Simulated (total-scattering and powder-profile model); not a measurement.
# What X-rays and neutrons weigh differently in LiMoP₂O₇

LiMoP₂O₇ (space group C2, No. 5); a = 6.714 Å, b = 8.478 Å, c = 4.596 Å and β = 103.1° (computed by DFT). Both functions were computed from this structure, cut at Q = 18 Å⁻¹.

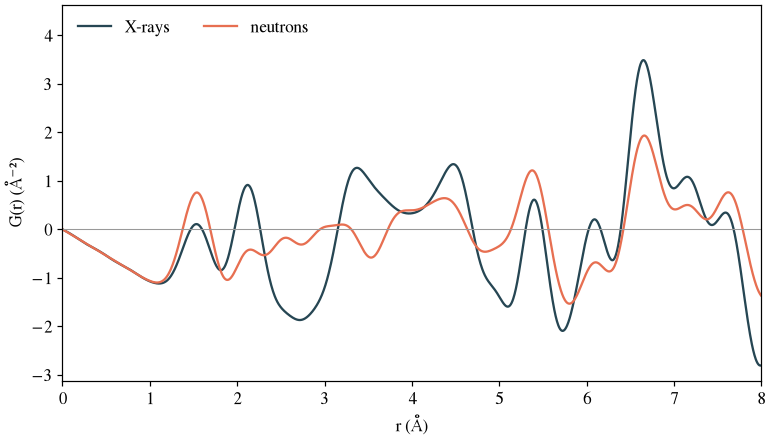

Every pair of atoms contributes at the same distance to both curves, but not with the same weight, since it counts by the product of what both atoms scatter. Mo–Mo pairs, nearest at 4.60 Å, have a weight of 12.44 with X-rays and 1.76 with neutrons (1 would be a pair of average scatterers). X-rays weigh atoms by their electrons (Mo 42, P 15, O 8 and Li 3), neutrons by nuclear scattering lengths (Mo 6.7 fm, P 5.1 fm, O 5.8 fm and Li −1.9 fm). The run says nothing on whether this crystal structure is the stable one.
